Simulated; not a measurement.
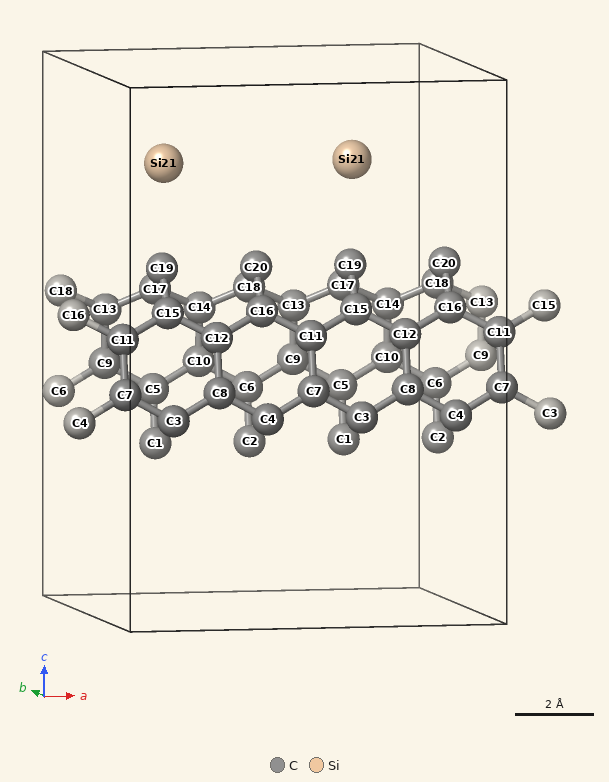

Fig. 1: The structure as given in the input (ball-and-stick view of the 2 × 1 repeat of the cell, with the vacuum cut short, seen slightly off an axis; neighbours outside the cell are drawn fainter; atoms are numbered from 1 in the order of the input).

# Single-point calculation of SiC₂₀ (part 1 of 2)

- system: SiC₂₀ (slab, 21 atoms in the cell)
- method: DFT PBE+D3(BJ), scalar-relativistic, plane waves, PAW, PAW set soft_1, no spin polarisation

The structure derives from an entry of the Crystallography Open Database. Figures and captions count atoms from 1; the log counts them from 0 in places.

**Input**
```yaml
crystal:
  lattice:
    - [4.9300510483, 0.0, 0.0]
    - [-1.2325127621, 7.0736882673, 0.0]
    - [0.0, 0.0, 22.1293523549]
  atoms:
    - { symbol: C, position: [0.3858166895, 0.5432667578, 0.1807554029] }
    - { symbol: C, position: [0.8858166895, 0.5432667578, 0.1807554029] }
    - { symbol: C, position: [0.2722014076, 0.0888056305, 0.226740459] }
    - { symbol: C, position: [0.7722014076, 0.0888056305, 0.226740459] }
    - { symbol: C, position: [0.4009962183, 0.6039848731, 0.2420688497] }
    - { symbol: C, position: [0.9009962183, 0.6039848731, 0.2420688497] }
    - { symbol: C, position: [0.0297911243, 0.1191644973, 0.2573972018] }
    - { symbol: C, position: [0.5297911243, 0.1191644973, 0.2573972018] }
    - { symbol: C, position: [0.1585861258, 0.6343445031, 0.2727255152] }
    - { symbol: C, position: [0.6585861258, 0.6343445031, 0.2727255152] }
    - { symbol: C, position: [0.0461074868, 0.1844301691, 0.3199090572] }
    - { symbol: C, position: [0.5461074868, 0.1844301691, 0.3199090572] }
    - { symbol: C, position: [0.1537589873, 0.6150359018, 0.3368154657] }
    - { symbol: C, position: [0.6537589873, 0.6150359018, 0.3368154657] }
    - { symbol: C, position: [0.3084764848, 0.2339064522, 0.3480645378] }
    - { symbol: C, position: [0.8084764848, 0.2339064522, 0.3480645378] }
    - { symbol: C, position: [0.3880568074, 0.5522270554, 0.3629961795] }
    - { symbol: C, position: [0.8880568074, 0.5522270554, 0.3629961795] }
    - { symbol: C, position: [0.3445502047, 0.3782016492, 0.3944694004] }
    - { symbol: C, position: [0.8445502047, 0.3782016492, 0.3944694004] }
    - { symbol: Si, position: [0.4695502047, 0.6282016492, 0.5074415272] }
basis:
  ecutwfc: 420
kpoints:
  mp_grid: { grid: [6, 4, 1] }
hamiltonian:
  xc: pbe
  pseudopotentials: { kind: paw, paw: { folder: soft_1 } }
  dispersion: d3bj
scf:
  occupations: { method: gaussian, width: 0.1 }
output:
  forces: true
  eigenvalues: true
  write_density: true
  write_potential: true
  elf: true
  volumetric_format: npy
efield:
  axis: 3
  dipole_correction: true
  ramp_width: 0.04
```

Command:
```bash
dft run input.yaml --threads 4 --pin off --max-ram 12288MiB --backend cpu --events-out ev --progress --plain --runs-dir out
```

**What the program printed**
```
Engine: dft, x86_64-unknown-linux-gnu
Pseudopotentials: kind: paw
Pseudopotential: C, paw, valence charge 4, recommended cutoff 420 eV (normal), [file]
Pseudopotential: Si, paw, valence charge 4, recommended cutoff 420 eV (normal), [file]
Functional definition: PBE
  parameter kappa = 0.804
  parameter beta = 0.06672455060314922
  exchange = pbe_x(kappa = kappa, mu = beta*pi^2/3)
  correlation = pbe_c(beta = beta)
Crystal: 21 atoms, lattice volume = 771.731 Å³
Basis set: ecut = 420 eV, 15071 PW (Γ), exchange–correlation on 72×96×300 points (8 copies of the dense FFT grid, shifted against one another)
Bands: 63, of which v1, the nominal top of the filled ones, is band 42 counted from 1 (41 counted from 0)
Symmetry: 1 space group operations
Space group: P1 (ITA 1), of the structure as read, at distance tolerance 9.2e-5 Å
k-points: 14 of 24 (time reversal used)
Non-local potential: C, projectors of the file, l = 0: 2, l = 1: 2, l = 2: 1
Non-local potential: Si, projectors of the file, l = 0: 2, l = 1: 2, l = 2: 1
PAW form: soft (Blöchl's): semilocal exchange-correlation on the pseudo side does not see the compensation charge
PAW one-centre angular grid: C, 110 points (default); XC on 64 Gauss nodes
PAW one-centre angular grid: Si, 110 points (default); XC on 64 Gauss nodes
Initial wavefunctions: pseudopotential atomic-orbital guess
Functional: x = pbe(κ = 0.804, μ = 0.2195149727645171), c = pbe(β = 0.06672455060314922)
SCF iter   1: F=—  HF=-5644.579222 eV  |F-HF|=—  |Δ(HF+E_count)|=         —  Δρ=6.50e-2  dr2=7.21e1  ethr=3.10e-3  p=0.000 e·Å  D=2.13e-8 V/Å  ΔV_dip=-0.00 eV  dr2_dipole=1.58e1  V_vac-E_F(+/−)=7.91/7.91 eV  ⟨swp⟩=11.6  Hψ=5381  notcnv=0  defer=76
efield: sawtooth ramp at fractional position 0.8241 (placed from the atoms, in the widest stretch of the axis that holds none; the zero of the levels goes with the place), width 0.0400; the density the first Hamiltonian is built on has a dipole p = 0.000 e·Å; the dipole correction subtracts the counter field D = 2.13e-8 V/Å, which shifts the + side's vacuum level by -0.00 eV against the − side's; the planar-averaged density in the ramp window peaks in size at 1.6e-7 e/Å³
preconditioner: auto → LDOS  [metal: Δε(μ)=0.037 eV  Ē_g=12.591 eV  σ=0.100 eV  W_gap=0.21  n_scr=90 (ndim 8)  ℏωp=12.0 eV  f_vac=0.609  D(μ)=3.00/eV (n_scr^D=4)  β→1.0]
SCF iter   2: F=—  HF=-6200.287201 eV  |F-HF|=—  |Δ(HF+E_count)|=    5.56e2  Δρ=2.67e-1  dr2=2.16e4  ethr=3.10e-3  p=5.507 e·Å  D=1.29e0 V/Å  ΔV_dip=-28.57 eV  dr2_dipole=1.94e4  V_vac-E_F(+/−)=-10.43/18.14 eV  ⟨swp⟩=33.8  Hψ=28446  notcnv=0  defer=209  recentre
SCF iter   3: F=—  HF=-5641.586446 eV  |F-HF|=—  |Δ(HF+E_count)|=    5.59e2  Δρ=5.75e-2  dr2=6.32e1  ethr=3.10e-3  p=0.027 e·Å  D=6.27e-3 V/Å  ΔV_dip=-0.14 eV  dr2_dipole=1.54e1  V_vac-E_F(+/−)=7.71/7.84 eV  ⟨swp⟩=17.8  Hψ=12305  notcnv=0  defer=167
SCF iter   4: F=—  HF=-5637.872429 eV  |F-HF|=—  |Δ(HF+E_count)|=    3.71e0  Δρ=5.26e-2  dr2=5.26e1  ethr=3.10e-3  p=-0.029 e·Å  D=-6.79e-3 V/Å  ΔV_dip=0.15 eV  dr2_dipole=1.37e1  V_vac-E_F(+/−)=8.01/7.87 eV  ⟨swp⟩=6.7  Hψ=2038  notcnv=0  defer=163
SCF iter   5: F=—  HF=-5637.083266 eV  |F-HF|=—  |Δ(HF+E_count)|=   7.89e-1  Δρ=5.50e-2  dr2=2.06e2  ethr=3.10e-3  p=0.055 e·Å  D=1.28e-2 V/Å  ΔV_dip=-0.28 eV  dr2_dipole=7.52e1  V_vac-E_F(+/−)=8.75/9.09 eV  ⟨swp⟩=6.4  Hψ=2825  notcnv=0  defer=172  recentre
SCF iter   6: F=—  HF=-5631.996420 eV  |F-HF|=—  |Δ(HF+E_count)|=    5.09e0  Δρ=3.65e-2  dr2=2.63e1  ethr=3.10e-3  p=0.053 e·Å  D=1.25e-2 V/Å  ΔV_dip=-0.28 eV  dr2_dipole=6.56e0  V_vac-E_F(+/−)=7.50/7.79 eV  ⟨swp⟩=3.7  Hψ=1488  notcnv=0  defer=186
SCF iter   7: F=—  HF=-5656.616711 eV  |F-HF|=—  |Δ(HF+E_count)|=    2.46e1  Δρ=6.12e-2  dr2=2.95e2  ethr=3.10e-3  p=-0.207 e·Å  D=-4.85e-2 V/Å  ΔV_dip=1.07 eV  dr2_dipole=9.58e1  V_vac-E_F(+/−)=10.21/9.24 eV  ⟨swp⟩=14.0  Hψ=4061  notcnv=0  defer=167  recentre
SCF iter   8: F=—  HF=-5652.171267 eV  |F-HF|=—  |Δ(HF+E_count)|=    4.45e0  Δρ=5.99e-2  dr2=2.78e2  ethr=3.10e-3  p=-0.172 e·Å  D=-4.02e-2 V/Å  ΔV_dip=0.89 eV  dr2_dipole=9.10e1  V_vac-E_F(+/−)=10.04/9.24 eV  ⟨swp⟩=3.1  Hψ=1154  notcnv=0  defer=186
SCF iter   9: F=—  HF=-5648.313195 eV  |F-HF|=—  |Δ(HF+E_count)|=    3.86e0  Δρ=5.91e-2  dr2=2.68e2  ethr=3.10e-3  p=-0.269 e·Å  D=-6.31e-2 V/Å  ΔV_dip=1.40 eV  dr2_dipole=8.79e1  V_vac-E_F(+/−)=10.56/9.24 eV  ⟨swp⟩=3.4  Hψ=946  notcnv=0  defer=188
SCF iter  10: F=—  HF=-5636.064150 eV  |F-HF|=—  |Δ(HF+E_count)|=    1.22e1  Δρ=5.03e-2  dr2=1.46e2  ethr=3.10e-3  p=0.361 e·Å  D=8.46e-2 V/Å  ΔV_dip=-1.87 eV  dr2_dipole=4.69e1  V_vac-E_F(+/−)=6.83/8.70 eV  ⟨swp⟩=5.3  Hψ=1701  notcnv=0  defer=184
SCF iter  11: F=—  HF=-5633.102807 eV  |F-HF|=—  |Δ(HF+E_count)|=    2.96e0  Δρ=4.61e-2  dr2=5.05e1  ethr=3.10e-3  p=0.206 e·Å  D=4.84e-2 V/Å  ΔV_dip=-1.07 eV  dr2_dipole=2.17e0  V_vac-E_F(+/−)=6.85/7.91 eV  ⟨swp⟩=3.7  Hψ=1272  notcnv=0  defer=175
SCF iter  12: F=—  HF=-5634.515996 eV  |F-HF|=—  |Δ(HF+E_count)|=    1.41e0  Δρ=4.80e-2  dr2=9.69e1  ethr=3.10e-3  p=0.295 e·Å  D=6.91e-2 V/Å  ΔV_dip=-1.53 eV  dr2_dipole=2.56e1  V_vac-E_F(+/−)=6.73/8.24 eV  ⟨swp⟩=2.5  Hψ=1292  notcnv=0  defer=162  recentre
SCF iter  13: F=—  HF=-5631.485652 eV  |F-HF|=—  |Δ(HF+E_count)|=    3.03e0  Δρ=4.23e-2  dr2=8.28e1  ethr=3.10e-3  p=0.213 e·Å  D=4.99e-2 V/Å  ΔV_dip=-1.10 eV  dr2_dipole=2.28e1  V_vac-E_F(+/−)=6.86/7.97 eV  ⟨swp⟩=4.1  Hψ=1301  notcnv=0  defer=162
SCF iter  14: F=—  HF=-5635.527359 eV  |F-HF|=—  |Δ(HF+E_count)|=    4.04e0  Δρ=4.84e-2  dr2=1.88e2  ethr=3.10e-3  p=0.523 e·Å  D=1.23e-1 V/Å  ΔV_dip=-2.71 eV  dr2_dipole=7.24e1  V_vac-E_F(+/−)=6.04/8.77 eV  ⟨swp⟩=5.4  Hψ=1575  notcnv=0  defer=164  recentre
SCF iter  15: F=—  HF=-5634.956571 eV  |F-HF|=—  |Δ(HF+E_count)|=   5.71e-1  Δρ=4.93e-2  dr2=1.80e2  ethr=3.10e-3  p=0.572 e·Å  D=1.34e-1 V/Å  ΔV_dip=-2.97 eV  dr2_dipole=6.94e1  V_vac-E_F(+/−)=5.74/8.71 eV  ⟨swp⟩=2.6  Hψ=1130  notcnv=0  defer=171
SCF iter  16: F=—  HF=-5631.228250 eV  |F-HF|=—  |Δ(HF+E_count)|=    3.73e0  Δρ=4.14e-2  dr2=1.32e2  ethr=3.10e-3  p=0.497 e·Å  D=1.16e-1 V/Å  ΔV_dip=-2.58 eV  dr2_dipole=4.95e1  V_vac-E_F(+/−)=5.60/8.17 eV  ⟨swp⟩=2.1  Hψ=1034  notcnv=0  defer=172
SCF iter  17: F=—  HF=-5635.169560 eV  |F-HF|=—  |Δ(HF+E_count)|=    3.94e0  Δρ=3.64e-2  dr2=5.85e1  ethr=3.10e-3  p=0.087 e·Å  D=2.05e-2 V/Å  ΔV_dip=-0.45 eV  dr2_dipole=2.09e1  V_vac-E_F(+/−)=6.58/7.00 eV  ⟨swp⟩=8.6  Hψ=2231  notcnv=0  defer=157
SCF iter  18: F=—  HF=-5630.824297 eV  |F-HF|=—  |Δ(HF+E_count)|=    4.35e0  Δρ=2.16e-2  dr2=3.52e1  ethr=3.10e-3  p=0.155 e·Å  D=3.63e-2 V/Å  ΔV_dip=-0.80 eV  dr2_dipole=1.60e1  V_vac-E_F(+/−)=6.41/7.18 eV  ⟨swp⟩=4.0  Hψ=1585  notcnv=0  defer=175
SCF iter  19: F=—  HF=-5630.328640 eV  |F-HF|=—  |Δ(HF+E_count)|=   4.96e-1  Δρ=3.86e-2  dr2=5.78e1  ethr=3.10e-3  p=0.433 e·Å  D=1.02e-1 V/Å  ΔV_dip=-2.25 eV  dr2_dipole=1.34e1  V_vac-E_F(+/−)=5.38/7.61 eV  ⟨swp⟩=4.4  Hψ=1605  notcnv=0  defer=166
SCF iter  20: F=—  HF=-5629.649706 eV  |F-HF|=—  |Δ(HF+E_count)|=   6.79e-1  Δρ=3.60e-2  dr2=4.47e1  ethr=3.10e-3  p=0.498 e·Å  D=1.17e-1 V/Å  ΔV_dip=-2.59 eV  dr2_dipole=8.68e0  V_vac-E_F(+/−)=4.85/7.43 eV  ⟨swp⟩=4.6  Hψ=1231  notcnv=0  defer=154
SCF iter  21: F=—  HF=-5628.336861 eV  |F-HF|=—  |Δ(HF+E_count)|=    1.31e0  Δρ=8.50e-3  dr2=1.88e0  ethr=3.10e-3  p=0.606 e·Å  D=1.42e-1 V/Å  ΔV_dip=-3.14 eV  dr2_dipole=1.77e-2  V_vac-E_F(+/−)=4.25/7.38 eV  ⟨swp⟩=3.3  Hψ=1006  notcnv=0  defer=153
SCF iter  22: F=—  HF=-5628.859654 eV  |F-HF|=—  |Δ(HF+E_count)|=   5.23e-1  Δρ=1.87e-2  dr2=2.26e1  ethr=2.23e-3  p=0.579 e·Å  D=1.36e-1 V/Å  ΔV_dip=-3.00 eV  dr2_dipole=9.21e0  V_vac-E_F(+/−)=4.12/7.12 eV  ⟨swp⟩=2.4  Hψ=979  notcnv=0  defer=151  recentre
SCF iter  23: F=—  HF=-5628.597270 eV  |F-HF|=—  |Δ(HF+E_count)|=   2.62e-1  Δρ=1.53e-2  dr2=1.70e1  ethr=2.23e-3  p=0.785 e·Å  D=1.84e-1 V/Å  ΔV_dip=-4.07 eV  dr2_dipole=7.03e0  V_vac-E_F(+/−)=3.48/7.55 eV  ⟨swp⟩=2.8  Hψ=943  notcnv=0  defer=158
SCF iter  24: F=—  HF=-5628.406817 eV  |F-HF|=—  |Δ(HF+E_count)|=   1.90e-1  Δρ=1.50e-2  dr2=1.52e1  ethr=2.23e-3  p=0.708 e·Å  D=1.66e-1 V/Å  ΔV_dip=-3.67 eV  dr2_dipole=5.63e0  V_vac-E_F(+/−)=3.76/7.44 eV  ⟨swp⟩=1.4  Hψ=939  notcnv=0  defer=158
SCF iter  25: F=—  HF=-5628.259005 eV  |F-HF|=—  |Δ(HF+E_count)|=   1.48e-1  Δρ=1.02e-2  dr2=6.21e0  ethr=2.23e-3  p=0.649 e·Å  D=1.52e-1 V/Å  ΔV_dip=-3.36 eV  dr2_dipole=2.14e0  V_vac-E_F(+/−)=4.03/7.40 eV  ⟨swp⟩=1.3  Hψ=807  notcnv=0  defer=159
SCF iter  26: F=—  HF=-5628.182878 eV  |F-HF|=—  |Δ(HF+E_count)|=   7.61e-2  Δρ=3.18e-3  dr2=7.14e-1  ethr=2.23e-3  p=0.648 e·Å  D=1.52e-1 V/Å  ΔV_dip=-3.36 eV  dr2_dipole=2.71e-1  V_vac-E_F(+/−)=4.03/7.39 eV  ⟨swp⟩=1.6  Hψ=871  notcnv=0  defer=156
SCF iter  27: F=—  HF=-5628.173094 eV  |F-HF|=—  |Δ(HF+E_count)|=   9.78e-3  Δρ=2.29e-3  dr2=7.45e-2  ethr=8.50e-4  p=0.634 e·Å  D=1.49e-1 V/Å  ΔV_dip=-3.29 eV  dr2_dipole=6.76e-4  V_vac-E_F(+/−)=4.07/7.36 eV  ⟨swp⟩=1.4  Hψ=876  notcnv=0  defer=164
SCF iter  28: F=—  HF=-5628.191885 eV  |F-HF|=—  |Δ(HF+E_count)|=   1.88e-2  Δρ=6.49e-3  dr2=2.37e0  ethr=8.87e-5  p=0.636 e·Å  D=1.49e-1 V/Å  ΔV_dip=-3.30 eV  dr2_dipole=8.67e-1  V_vac-E_F(+/−)=4.07/7.37 eV  ⟨swp⟩=2.1  Hψ=904  notcnv=0  defer=164  recentre
SCF iter  29: F=—  HF=-5628.170853 eV  |F-HF|=—  |Δ(HF+E_count)|=   2.10e-2  Δρ=3.06e-3  dr2=5.36e-1  ethr=8.87e-5  p=0.615 e·Å  D=1.44e-1 V/Å  ΔV_dip=-3.19 eV  dr2_dipole=2.08e-1  V_vac-E_F(+/−)=4.15/7.34 eV  ⟨swp⟩=1.6  Hψ=784  notcnv=0  defer=164
SCF iter  30: F=—  HF=-5628.166833 eV  |F-HF|=—  |Δ(HF+E_count)|=   4.02e-3  Δρ=1.05e-3  dr2=4.36e-2  ethr=8.87e-5  p=0.621 e·Å  D=1.46e-1 V/Å  ΔV_dip=-3.22 eV  dr2_dipole=1.60e-2  V_vac-E_F(+/−)=4.12/7.34 eV  ⟨swp⟩=1.2  Hψ=817  notcnv=0  defer=163
SCF iter  31: F=—  HF=-5628.166185 eV  |F-HF|=—  |Δ(HF+E_count)|=   6.48e-4  Δρ=3.13e-4  dr2=1.92e-3  ethr=5.19e-5  p=0.622 e·Å  D=1.46e-1 V/Å  ΔV_dip=-3.23 eV  dr2_dipole=5.25e-4  V_vac-E_F(+/−)=4.12/7.34 eV  ⟨swp⟩=1.0  Hψ=757  notcnv=0  defer=163
SCF iter  32: F=—  HF=-5628.166143 eV  |F-HF|=—  |Δ(HF+E_count)|=   4.15e-5  Δρ=1.40e-4  dr2=6.90e-4  ethr=2.28e-6  p=0.623 e·Å  D=1.46e-1 V/Å  ΔV_dip=-3.23 eV  dr2_dipole=2.47e-4  V_vac-E_F(+/−)=4.11/7.34 eV  ⟨swp⟩=2.5  Hψ=1061  notcnv=0  defer=163
SCF iter  33: F=—  HF=-5628.166149 eV  |F-HF|=—  |Δ(HF+E_count)|=   5.71e-6  Δρ=3.49e-5  dr2=3.88e-5  ethr=8.22e-7  p=0.623 e·Å  D=1.46e-1 V/Å  ΔV_dip=-3.23 eV  dr2_dipole=5.61e-6  V_vac-E_F(+/−)=4.11/7.34 eV  ⟨swp⟩=1.0  Hψ=709  notcnv=0  defer=163
SCF iter  34: F=—  HF=-5628.166281 eV  |F-HF|=—  |Δ(HF+E_count)|=   1.32e-4  Δρ=1.91e-5  dr2=5.88e-6  ethr=4.62e-8  p=0.624 e·Å  D=1.46e-1 V/Å  ΔV_dip=-3.24 eV  dr2_dipole=6.54e-9  V_vac-E_F(+/−)=4.10/7.34 eV  ⟨swp⟩=2.4  Hψ=1197  notcnv=0  defer=163
SCF iter  35: F=—  HF=-5628.166282 eV  |F-HF|=—  |Δ(HF+E_count)|=   1.09e-6  Δρ=1.13e-5  dr2=1.98e-6  ethr=7.00e-9  p=0.624 e·Å  D=1.46e-1 V/Å  ΔV_dip=-3.24 eV  dr2_dipole=1.19e-7  V_vac-E_F(+/−)=4.10/7.34 eV  ⟨swp⟩=2.4  Hψ=1195  notcnv=0  defer=163
SCF iter  36: F=—  HF=-5628.166284 eV  |F-HF|=—  |Δ(HF+E_count)|=   1.55e-6  Δρ=5.05e-6  dr2=5.55e-7  ethr=2.36e-9  p=0.624 e·Å  D=1.46e-1 V/Å  ΔV_dip=-3.24 eV  dr2_dipole=5.93e-8  V_vac-E_F(+/−)=4.10/7.34 eV  ⟨swp⟩=2.5  Hψ=1018  notcnv=0  defer=163
SCF iter  37: F=-5628.166284 eV  HF=-5628.166284 eV  |F-HF|=1.34e-7  |Δ(HF+E_count)|=   3.94e-7  Δρ=1.99e-6  dr2=6.39e-8  ethr=1.19e-10  p=0.624 e·Å  D=1.46e-1 V/Å  ΔV_dip=-3.24 eV  dr2_dipole=1.15e-9  V_vac-E_F(+/−)=4.10/7.34 eV  ⟨swp⟩=38.4  Hψ=12285  notcnv=0
SCF 1 converged in 37 iterations: F = -5628.166284 eV  dr2 = 6.39e-8
  greatest PAW one-centre occupation: 0.760 electrons in one spin orbital (limit 2), on the Si atom at site 20 (counted from 0), in its partial waves of l = 0
```

Time and hardware: the PBE+D3(BJ) single point behind this (21 atoms in its input) took 55 s of wall time on 4 threads of Intel Xeon Platinum 8488C (Sapphire Rapids), with a peak memory of 1.6 GiB. The host was shared with other jobs. The program was a development build.
